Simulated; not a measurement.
# Formation energy of H_Cl in LiCl

H on a Cl site (H_Cl) in LiCl (Fm3̄m), in a supercell of 54 atoms. The energies are PBEsol results of an electronic-structure code. Formation energies are given with chemical potentials of the pure elements. For Cl that is the Cl-rich limit. Other conditions shift all charge states alike, by an amount that depends on the compounds of H too. The solid line is the lowest formation energy, dotted lines continue each charge state, and the slope is the charge.

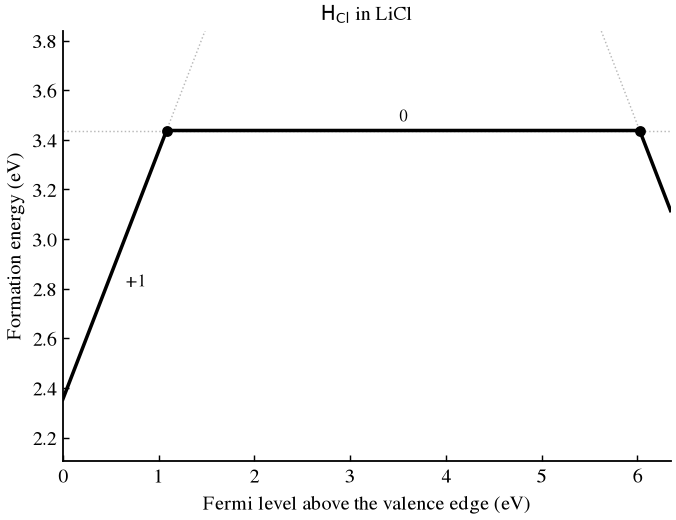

## Exercises

1. Which charge state is the lowest with the Fermi level 1.3 eV above the valence edge, and what does the defect cost there?
2. Where is the level ε(0/−1)?
3. Does it act as a donor or an acceptor when the Fermi level is in the middle of the gap?

## Answers

1. 0, at 3.44 eV.
2. 6.02 eV above the valence edge, which is 0.32 eV below the conduction edge.
3. Neither: it is neutral there.

Charge states from +1 to −1 were run. Charged states carry corrections for the periodic images and the potential's zero, of up to 0.40 eV. The gap of 6.35 eV is that of PBEsol, which is as a rule too small; with a hybrid functional levels can move by an eV or more too. H is taken from the pure element. If one of its compounds is more stable under these conditions, the defect costs more, by the same amount in every charge state.

Values given without a source come from calculations.

Measured cost of this study's runs, whether or not they are used above, all on 4 threads of Arm Neoverse V1, shared host:

| run | level | formula | atoms | charge | k-mesh | cutoff | runs | wall time |
| --- | --- | --- | --- | --- | --- | --- | --- | --- |
| relaxation of atoms | PBEsol, spin-polarised | Li27HCl26 | 54 | -1 | 1×1×1 | 420 eV | 1 | 4.3 min |
| relaxation of atoms | PBEsol | Li27HCl26 | 54 | 0 | 1×1×1 | 420 eV | 1 | 28 s |
| relaxation of atoms | PBEsol, spin-polarised | Li27HCl26 | 54 | +1 | 1×1×1 | 420 eV | 1 | 81 s |
| SCF and bands | PBEsol | LiCl | 2 | 0 | 3×3×3 | 420 eV | 1 | 0.81 s |
| SCF and fields at the nuclei, from a saved state | PBEsol, spin-polarised | Li27HCl26 | 54 | -1 | 2×2×2 | 420 eV | 1 | 1.9 min |
| SCF, from a saved state | PBEsol | Li27HCl26 | 54 | 0 | 2×2×2 | 420 eV | 3 | 47 to 61 s each |
| SCF and fields at the nuclei, from a saved state | PBEsol, spin-polarised | Li27HCl26 | 54 | +1 | 2×2×2 | 420 eV | 1 | 2 min |
| SCF and bands | PBEsol | LiCl | 2 | 0 | 6×6×6 | 420 eV | 1 | 0.86 s |
| place-levels (post-processing) | PBEsol | Li27HCl26 | 54 | 0 | – | – | 1 | 0.37 s |

Each time is that of one step. Some steps read the files of earlier runs, which need not all be listed here.
